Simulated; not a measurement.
# SiO2 (Quartz): G0W0 under other settings

A base run on SiO2 (Quartz), then changed inputs.

Method: G0W0 on PBE, plane waves, PAW; PAW set soft_1.

### 1. The structure

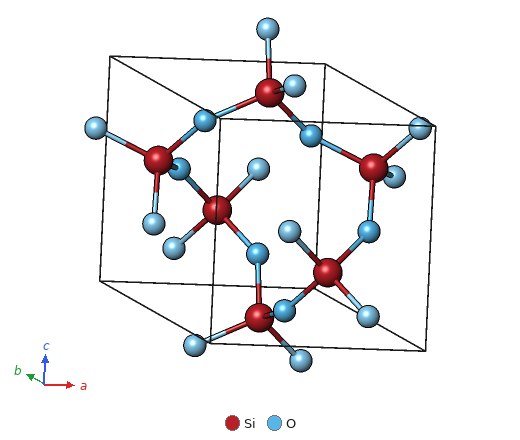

Start, viewed slightly off an axis; silicon red, oxygen blue. Some periodic images of atoms are drawn too.

The cell and positions come from the Crystallography Open Database and are kept as given unless a step says otherwise.

### 2. The base run: 6×6×2 mesh, 257 empty bands, screening to 100 eV, PAW set soft_1 files

G0W0 replaces the xc potential by the self-energy, built once from these orbitals. Only a window of levels is corrected, while the sums run over the empty bands that the input names. This step takes PAW set soft_1 files.

input.yaml reads:

```yaml
crystal:
  lattice:
    - [4.9158, 0.0, 0.0]
    - [-2.4579, 4.2572076799, 0.0]
    - [0.0, 0.0, 5.4091]
  atoms:
    - { symbol: Si, position: [0.5303, 0.0, 0.3333333333] }
    - { symbol: Si, position: [0.0, 0.5303, 0.6666666667] }
    - { symbol: Si, position: [0.4697, 0.4697, 0.0] }
    - { symbol: O, position: [0.1462, 0.4142, 0.881] }
    - { symbol: O, position: [0.5858, 0.732, 0.2143333333] }
    - { symbol: O, position: [0.268, 0.8538, 0.5476666667] }
    - { symbol: O, position: [0.4142, 0.1462, 0.119] }
    - { symbol: O, position: [0.732, 0.5858, 0.7856666667] }
    - { symbol: O, position: [0.8538, 0.268, 0.4523333333] }
kpoints:
  mp_grid: { grid: [6, 6, 2] }
hamiltonian:
  xc: pbe
  pseudopotentials: { kind: paw, paw: { folder: soft_1 } }
scf:
  occupations: { method: fixed }
gw:
  n_empty_bands: 257
  ecut_chi: 100
  qp_bands: [v3, c3]
  qp_kpoints: band_edges
  screening: { model: contour_deformation }
```

Run with:

```
dft run input.yaml --threads 4 --pin off --max-ram 138240MiB --backend cuda --events-out ev --progress --plain --runs-dir out --devices 1 --max-vram 26GiB
```

Numbers of over 12 decimals in the logs are rounded to 6 here.

The log of the run:

```text
GPUs: using 1 of 1 available (devices: 1).
Engine: dft, x86_64-unknown-linux-gnu
Pseudopotentials: kind: paw
Pseudopotential: Si, paw, valence charge 4, recommended cutoff 420 eV (normal), soft_1/Si.paw
Pseudopotential: O, paw, valence charge 6, recommended cutoff 420 eV (normal), soft_1/O.paw
Functional definition: PBE
  parameter kappa = 0.804
  parameter beta = 0.066725
  exchange = pbe_x(kappa = kappa, mu = beta*pi^2/3)
  correlation = pbe_c(beta = beta)
device memory: the entry about to start is reckoned to put 2.3 GiB on a device that reports 62.0 GiB free (of which the cap on the GPU budget leaves the run 26.0 GiB)
GPU FFT provider: cuFFT
GPU libraries: cuBLAS 13.8.2, cuFFT 12.4.0, cuSOLVER 12.3.4
Crystal: 9 atoms, lattice volume = 113.199 Å³
Basis set: ecut = 420 eV, 2209 PW (Γ)
Bands: 33, of which v1, the nominal top of the filled ones, is band 24 counted from 1 (23 counted from 0)
Symmetry: 6 space group operations
Space group: P3121 (ITA 152), of the structure as read, at distance tolerance 4.8e-5 Å
k-points: 14 of 72 (time reversal used)
Non-local potential: Si, projectors of the file, l = 0: 2, l = 1: 2, l = 2: 1
Non-local potential: O, projectors of the file, l = 0: 2, l = 1: 2, l = 2: 1
PAW form: soft (Blöchl's): semilocal exchange-correlation on the pseudo side does not see the compensation charge
PAW one-centre angular grid: Si, 110 points (default); XC on 64 Gauss nodes
PAW one-centre angular grid: O, 110 points (default); XC on 64 Gauss nodes
Initial density: superposition of atomic densities (chi_scale 0.1, normalization cell, long waves kept (reshape's long-wave potential 0.01 eV rms))
Initial wavefunctions: pseudopotential atomic-orbital guess
GPU buffer pool allocated for 51840 grid points (all kernels)
GPU transforms: local potential and band sums: pruned to the plane-wave sphere, on 36×36×40
Functional: x = pbe(κ = 0.804, μ = 0.219515), c = pbe(β = 0.066725)
SCF iter   1: F=—  HF=-5327.310034 eV  |F-HF|=—  |Δ(HF+E_count)|=         —  Δρ=1.35e-1  dr2=1.84e1  ethr=3.10e-3  ⟨swp⟩=5.0  Hψ=1958  notcnv=0  defer=83
preconditioner: auto → Resta (q_TF=auto, 2.365 Å⁻¹)  ε∞=2.8  [insulator: Δε(μ)=7.406 eV  Ē_g=18.274 eV  n_scr=22 (ndim 8)  ℏωp=24.2 eV  f_vac=0.003  ε∞_Penn≈2.8]
SCF iter   2: F=—  HF=-5322.203973 eV  |F-HF|=—  |Δ(HF+E_count)|=    5.11e0  Δρ=4.39e-2  dr2=9.34e-1  ethr=3.10e-3  ⟨swp⟩=3.7  Hψ=1253  notcnv=0  defer=80
SCF iter   3: F=—  HF=-5322.139274 eV  |F-HF|=—  |Δ(HF+E_count)|=   6.47e-2  Δρ=2.18e-2  dr2=2.99e-1  ethr=1.95e-3  ⟨swp⟩=2.0  Hψ=456  notcnv=0  defer=93
SCF iter   4: F=—  HF=-5322.157019 eV  |F-HF|=—  |Δ(HF+E_count)|=   1.77e-2  Δρ=1.61e-3  dr2=2.25e-3  ethr=6.23e-4  ⟨swp⟩=3.0  Hψ=793  notcnv=0  defer=94
[...]
E_xc         = -604.017256
  E_vxc        = -698.164911  (∫ρ·V_xc dr)
  E_paw        = -2519.150676  (= ΣΔE_a)
  E_vpaw       = -274.983643  (= ΣTr[D̂ρ^β])
  E_aug_tail   = 0.005007  (compensation charges beyond the density's cutoff)
  E_ewald      = -1888.974903
  E_smearing   = -0.000000  (= −TS)
  E_closure    = 0.000000  (closes the sum)
  Σ components = -5322.161663   (vs F -5322.161663, Δ=0.00e0)
--- Band table (eV; the first three rows and the last of 14) ---
  k-point 0: bands = [... 20 lower, 1.5079, 1.8205, 2.1930, 2.1930, 8.5060, 11.8294, 11.8294, 12.2834, ... 5 higher]
  k-point 1: bands = [... 20 lower, 1.3086, 2.2919, 2.2919, 2.4149, 10.4573, 10.4573, 11.5754, 12.2593, ... 5 higher]
  k-point 2: bands = [... 20 lower, 1.5086, 1.7232, 2.2459, 2.2820, 8.9302, 11.8084, 11.8687, 12.3218, ... 5 higher]
  k-point 13: bands = [... 20 lower, 1.5706, 1.7439, 1.9218, 1.9218, 11.5329, 12.3161, 12.3161, 12.6111, ... 5 higher]
--- G₀W₀: contour deformation, 5 samples at zero and on the imaginary axis and 1 off it, 72 q-points, 257 empty bands' worth ---
  eigenvalues of the whole cell's RPA ε∞ on this k-mesh (on a slab, of 1 + 4πα/V) = 2.3525, 2.3525, 2.3856; static W/v taken at q = 0 is 0.419216
  bands read: the sum over 281 bands ends inside a degenerate multiplet in 1 slot, whose members it reads at an even weight; the widest, k=1: bands 281 to 282 (counted from 1) at 1/2 each
  gw.qp_kpoints: band_edges: 13 of 14 stored k-points solved, in 1 pass; an edge of the gap read off the rows below is read off those points alone
    valence top: of the k-points left out ik 13 came nearest to being solved in a further pass, in band 24 (counted from 1, as in the quasiparticle table): it holds the edge there only if its correction is more favourable than any solved in that band by at least 0.584 eV; those differ by 0.067 eV
    conduction bottom: of the k-points left out ik 13 came nearest to being solved in a further pass, in band 25 (counted from 1, as in the quasiparticle table): it holds the edge there only if its correction is more favourable than any solved in that band by at least 3.027 eV; those differ by 0.758 eV
    ik  band        ε_KS         Σx   Σc(E_QP)       V_xc       Z   E_QP_lin       E_QP  E_QP is
     0    22      1.8205   -26.3961     4.3737   -20.3098  0.8084     0.0833     0.1080  root
     0    23      2.1930   -26.2970     4.3025   -20.3260  0.8099     0.5017     0.5245  root
     0    24      2.1930   -26.2970     4.3025   -20.3260  0.8099     0.5017     0.5245  root
     0    25      8.5060    -7.8233    -3.4024   -12.4045  0.8684     9.6917     9.6849  root
     0    26     11.8294    -6.6235    -3.8359   -11.9548  0.8594    13.3383    13.3248  root
     0    27     11.8294    -6.6235    -3.8359   -11.9548  0.8594    13.3383    13.3248  root
     1    22      2.2919   -26.7791     4.3564   -20.7860  0.8094     0.6337     0.6553  root
     1    23      2.2919   -26.7791     4.3564   -20.7860  0.8094     0.6337     0.6553  root
[...]
12    24      2.5060   -26.8465     4.3230   -20.9224  0.8102     0.8847     0.9049  root
    12    25     11.4447    -8.5240    -3.7205   -13.8449  0.8538    13.0608    13.0450  root
    12    26     11.4447    -8.5240    -3.7205   -13.8449  0.8538    13.0608    13.0450  root
    12    27     11.9297    -8.6359    -3.6576   -13.9239  0.8515    13.5769    13.5601  root
[key lines of the parts left out:]
SCF converged after 8 iterations
Free energy (F): -5322.161663 eV
Fermi energy:    2.505985 eV
```

Elapsed: 14 s, on 1 × NVIDIA H100 80GB HBM3 (shared by 3 runs) with 4 threads of AMD EPYC 7R13 (Zen 3), shared host; peak memory 1.3 GiB; 20 s of CPU time.

Reading the cycles: dr2 is the Hartree energy of the density residual (eV), the measure of convergence; HF is the Harris–Foulkes estimate of the energy, which meets the free energy F at convergence.

Numbers from this step:

| Property | Result |
| --- | --- |
| bands summed | 281 |
| RPA ε∞ on this mesh (eigenvalues) | 2.352, 2.352, 2.386 |
| plane waves in the screening matrix | 243 |
| q-points in the mesh | 72 |
| G0W0 gap on the mesh | 8.780 eV |
| k of the valence top | 0.3333, 0.3333, 0 |
| k of the conduction bottom | 0, 0, 0 |
| starting gap on the mesh | 6.000 eV |
| Z at the valence top | 0.8102 |
| Z at the conduction bottom | 0.8684 |
| least direct G0W0 gap on the computed points | 9.160 eV |

The gap on the mesh goes from 6.00 eV to 8.78 eV, a correction of +2.78 eV. Between the two edge states, bare exchange in place of the xc potential would open the gap by 10.51 eV, and correlation takes back 7.73 eV.

### 3. Variant: potentials

Other atomic data (norm-conserving) test the pseudisation: the cutoff goes from 420 to 1240 eV, with the same valence electrons.

This step: G0W0 on PBE, plane waves, norm-conserving pseudopotentials.

Changes to input.yaml since step 2:

```diff
@@ -19,3 +19,3 @@
   xc: pbe
-  pseudopotentials: { kind: paw, paw: { folder: soft_1 } }
+  pseudopotentials: { kind: nc }
 scf:
```

The log of the run:

```text
GPUs: using 1 of 1 available (devices: 1).
[...]
GPU FFT provider: cuFFT
GPU libraries: cuBLAS 13.8.2, cuFFT 12.4.0, cuSOLVER 12.3.4
Crystal: 9 atoms, lattice volume = 113.199 Å³
Basis set: ecut = 1240 eV, 11221 PW (Γ)
Bands: 33, of which v1, the nominal top of the filled ones, is band 24 counted from 1 (23 counted from 0)
[... 1 set-up line as in the run before ...]
[...]
k-points: 14 of 72 (time reversal used)
[...]
GPU buffer pool allocated for 230400 grid points (all kernels)
[...]
SCF iter   1: F=—  HF=-3146.309526 eV  |F-HF|=—  |Δ(HF+E_count)|=         —  Δρ=1.39e-1  dr2=1.87e1  ethr=3.10e-3  ⟨swp⟩=5.0  Hψ=2312  notcnv=0  defer=76
[...]
SCF iter   8: F=-3140.812426 eV  HF=-3140.812426 eV  |F-HF|=1.28e-8  |Δ(HF+E_count)|=   9.09e-7  Δρ=4.60e-6  dr2=1.89e-8  ethr=2.08e-10  ⟨swp⟩=15.9  Hψ=2818  notcnv=0
SCF 1 converged in 8 iterations: F = -3140.812426 eV  dr2 = 1.89e-8
[...]
0    22      1.8369   -26.4082     4.3726   -20.3105  0.8083     0.0867     0.1118  root
     0    23      2.2049   -26.3123     4.3021   -20.3265  0.8097     0.4981     0.5213  root
     0    24      2.2049   -26.3123     4.3021   -20.3265  0.8097     0.4981     0.5213  root
     0    25      8.5269    -7.8544    -3.4058   -12.4500  0.8682     9.7236     9.7167  root
     0    26     11.8304    -6.6200    -3.8423   -11.9611  0.8593    13.3427    13.3292  root
     0    27     11.8304    -6.6200    -3.8423   -11.9611  0.8593    13.3427    13.3292  root
     1    22      2.3085   -26.7973     4.3559   -20.7904  0.8092     0.6354     0.6575  root
     1    23      2.3085   -26.7973     4.3559   -20.7904  0.8092     0.6354     0.6575  root
[...]
12    24      2.5198   -26.8649     4.3228   -20.9251  0.8100     0.8821     0.9028  root
    12    25     11.4532    -8.5458    -3.7282   -13.8809  0.8536    13.0760    13.0601  root
    12    26     11.4532    -8.5458    -3.7282   -13.8809  0.8536    13.0760    13.0601  root
    12    27     11.9442    -8.6409    -3.6674   -13.9445  0.8514    13.5973    13.5804  root
[key lines of the parts left out:]
SCF converged after 8 iterations
Free energy (F): -3140.812426 eV
Fermi energy:    2.519806 eV
```

Elapsed: 29 s, on 1 × NVIDIA H100 80GB HBM3 (shared by 3 runs) with 4 threads; peak memory 2.1 GiB.

The G0W0 gap on the mesh is 8.814 eV.

Against the base:

```
setting            base          variant
  files  PAW set soft_1  norm-conserving
```

```
                                    quantity  variant   base
                    starting gap on the mesh    6.007  6.000
                        G0W0 gap on the mesh    8.814  8.780
least direct G0W0 gap on the computed points    9.195  9.160
                        Z at the valence top    0.810  0.810
                  Z at the conduction bottom    0.868  0.868
```

### 4. Variant: potentials

This step: G0W0 on PBE, plane waves, PAW.

Changes to input.yaml since step 3:

```diff
@@ -19,3 +19,3 @@
   xc: pbe
-  pseudopotentials: { kind: nc }
+  pseudopotentials: { kind: paw, source: dft }
 scf:
```

The log of the run:

```text
GPUs: using 1 of 1 available (devices: 1).
[...]
GPU FFT provider: cuFFT
GPU libraries: cuBLAS 13.8.2, cuFFT 12.4.0, cuSOLVER 12.3.4
Crystal: 9 atoms, lattice volume = 113.199 Å³
Basis set: ecut = 930 eV, 7287 PW (Γ)
Bands: 33, of which v1, the nominal top of the filled ones, is band 24 counted from 1 (23 counted from 0)
[... 1 set-up line as in the run before ...]
[...]
k-points: 14 of 72 (time reversal used)
[...]
GPU buffer pool allocated for 230400 grid points (all kernels)
[...]
SCF iter   1: F=—  HF=-5327.215935 eV  |F-HF|=—  |Δ(HF+E_count)|=         —  Δρ=1.37e-1  dr2=1.86e1  ethr=3.10e-3  ⟨swp⟩=6.2  Hψ=2236  notcnv=0  defer=85
[...]
SCF iter   7: F=-5321.873558 eV  HF=-5321.873558 eV  |F-HF|=2.46e-7  |Δ(HF+E_count)|=   1.03e-5  Δρ=8.35e-6  dr2=7.16e-8  ethr=2.08e-10  ⟨swp⟩=17.5  Hψ=3017  notcnv=0
SCF 1 converged in 7 iterations: F = -5321.873558 eV  dr2 = 7.16e-8
[...]
0    22      1.8372   -26.3870     4.3629   -20.3009  0.8084     0.0889     0.1139  root
     0    23      2.2113   -26.2866     4.2915   -20.3156  0.8099     0.5089     0.5319  root
     0    24      2.2113   -26.2866     4.2915   -20.3156  0.8099     0.5089     0.5319  root
     0    25      8.5268    -7.8270    -3.4049   -12.4122  0.8683     9.7139     9.7071  root
     0    26     11.8414    -6.5209    -3.8563   -11.8962  0.8592    13.3743    13.3604  root
     0    27     11.8414    -6.5209    -3.8563   -11.8962  0.8592    13.3743    13.3604  root
     1    22      2.3098   -26.7771     4.3461   -20.7796  0.8094     0.6364     0.6584  root
     1    23      2.3098   -26.7771     4.3461   -20.7796  0.8094     0.6364     0.6584  root
[...]
12    24      2.5247   -26.8423     4.3122   -20.9151  0.8102     0.8892     0.9098  root
    12    25     11.4629    -8.5016    -3.7314   -13.8360  0.8537    13.0818    13.0659  root
    12    26     11.4629    -8.5016    -3.7314   -13.8360  0.8537    13.0818    13.0659  root
    12    27     11.9432    -8.5921    -3.6716   -13.9034  0.8514    13.5999    13.5829  root
[key lines of the parts left out:]
SCF converged after 7 iterations
Free energy (F): -5321.873558 eV
Fermi energy:    2.524742 eV
```

Elapsed: 25 s, on 1 × NVIDIA H100 80GB HBM3 (shared by 3 runs) with 4 threads; peak memory 1.8 GiB; 38 s of CPU time.

The G0W0 gap on the mesh is 8.797 eV.

Against the base:

```
setting            base   variant
  files  PAW set soft_1  hard PAW
```

```
                                    quantity  variant   base
                    starting gap on the mesh    6.002  6.000
                        G0W0 gap on the mesh    8.797  8.780
least direct G0W0 gap on the computed points    9.175  9.160
                        Z at the valence top    0.810  0.810
                  Z at the conduction bottom    0.868  0.868
```

### 5. Variant: frequency model

A plasmon pole stands in for the full frequency dependence of the screening; this run shows what that costs in accuracy.

This step: G0W0 on PBE, plane waves, PAW; PAW set soft_1.

Changes to input.yaml since step 4:

```diff
@@ -19,3 +19,3 @@
   xc: pbe
-  pseudopotentials: { kind: paw, source: dft }
+  pseudopotentials: { kind: paw, paw: { folder: soft_1 } }
 scf:
@@ -27,2 +27,2 @@
   qp_kpoints: band_edges
-  screening: { model: contour_deformation }
+  screening: { model: godby_needs }
```

The log of the run:

```text
GPUs: using 1 of 1 available (devices: 1).
[...]
GPU FFT provider: cuFFT
GPU libraries: cuBLAS 13.8.2, cuFFT 12.4.0, cuSOLVER 12.3.4
Crystal: 9 atoms, lattice volume = 113.199 Å³
Basis set: ecut = 420 eV, 2209 PW (Γ)
Bands: 33, of which v1, the nominal top of the filled ones, is band 24 counted from 1 (23 counted from 0)
[... 1 set-up line as in the run before ...]
[...]
k-points: 14 of 72 (time reversal used)
[...]
GPU buffer pool allocated for 51840 grid points (all kernels)
[...]
SCF iter   1: F=—  HF=-5327.310034 eV  |F-HF|=—  |Δ(HF+E_count)|=         —  Δρ=1.35e-1  dr2=1.84e1  ethr=3.10e-3  ⟨swp⟩=5.0  Hψ=1958  notcnv=0  defer=83
[...]
SCF iter   8: F=-5322.161663 eV  HF=-5322.161663 eV  |F-HF|=9.37e-9  |Δ(HF+E_count)|=   4.56e-7  Δρ=2.27e-6  dr2=6.07e-9  ethr=2.08e-10  ⟨swp⟩=13.8  Hψ=2492  notcnv=0
SCF 1 converged in 8 iterations: F = -5322.161663 eV  dr2 = 6.07e-9
[...]
0    22      1.8205   -26.3961     4.3907   -20.3098  0.8165     0.1085     0.1249  root
     0    23      2.1930   -26.2970     4.3236   -20.3260  0.8174     0.5304     0.5455  root
     0    24      2.1930   -26.2970     4.3236   -20.3260  0.8174     0.5304     0.5455  root
     0    25      8.5060    -7.8233    -3.3931   -12.4045  0.8713     9.6993     9.6942  root
     0    26     11.8294    -6.6235    -3.8069   -11.9548  0.8648    13.3640    13.3538  root
     0    27     11.8294    -6.6235    -3.8069   -11.9548  0.8648    13.3640    13.3538  root
     1    22      2.2919   -26.7791     4.3799   -20.7860  0.8166     0.6643     0.6788  root
     1    23      2.2919   -26.7791     4.3799   -20.7860  0.8166     0.6643     0.6788  root
[...]
12    24      2.5060   -26.8465     4.3494   -20.9224  0.8170     0.9178     0.9313  root
    12    25     11.4447    -8.5240    -3.6933   -13.8449  0.8592    13.0834    13.0722  root
    12    26     11.4447    -8.5240    -3.6933   -13.8449  0.8592    13.0834    13.0722  root
    12    27     11.9297    -8.6359    -3.6280   -13.9239  0.8573    13.6015    13.5898  root
[key lines of the parts left out:]
SCF converged after 8 iterations
Free energy (F): -5322.161663 eV
Fermi energy:    2.505985 eV
```

Elapsed: 24 s, on 1 × NVIDIA H100 80GB HBM3 (shared by 3 runs) with 4 threads; peak memory 1.8 GiB; 64 s of CPU time.

The G0W0 gap on the mesh is 8.763 eV.

Against the base:

```
        setting                 base       variant
frequency model  contour deformation  plasmon pole
```

```
                                    quantity  variant   base
                    starting gap on the mesh    6.000  6.000
                        G0W0 gap on the mesh    8.763  8.780
least direct G0W0 gap on the computed points    9.149  9.160
                        Z at the valence top    0.817  0.810
                  Z at the conduction bottom    0.871  0.868
```

### 6. What came out

```
base            : 8.78 eV, 14 s
potentials      : 8.81 eV, 29 s
potentials      : 8.80 eV, 25 s
frequency model : 8.76 eV, 24 s
```

In words: Potentials: the gap moves by +0.03 eV and the time by a factor of 2.1 (the plane-wave cutoff goes from 420 to 1240 eV). Potentials: the gap moves by +0.02 eV (the plane-wave cutoff goes from 420 to 930 eV). Frequency model: the gap moves by −0.02 eV. All runs here use a coarse mesh and modest cutoffs; they test settings and are not final values. The 6×6×2 mesh is coarse for this cell (its supercell is 11 Å along the shortest edge). The RPA ε∞ on it, from the PBE start, is 2.35 and 2.39; such meshes misread the long-range screening, most where the gap is narrow.

[Paths, hosts, dates, memory and timing lines, banners, echoed tables and standing remarks are left out of the program output.]

[Logs are printed without paths, hosts, clocks, repeated set-up lines and the standing remarks that a program may print on its own settings, such as how far it seeks lower states.]

[Runs of the session that timed out or met a known fault of the program may be left out.]

[Cells called generated may have been cut or substituted from an entry of the Crystallography Open Database or the Materials Project.]

[Hosts, paths, dates, database ids (printed as entryN), source tags and the programs' standing remarks are cut or masked in the printed files.]
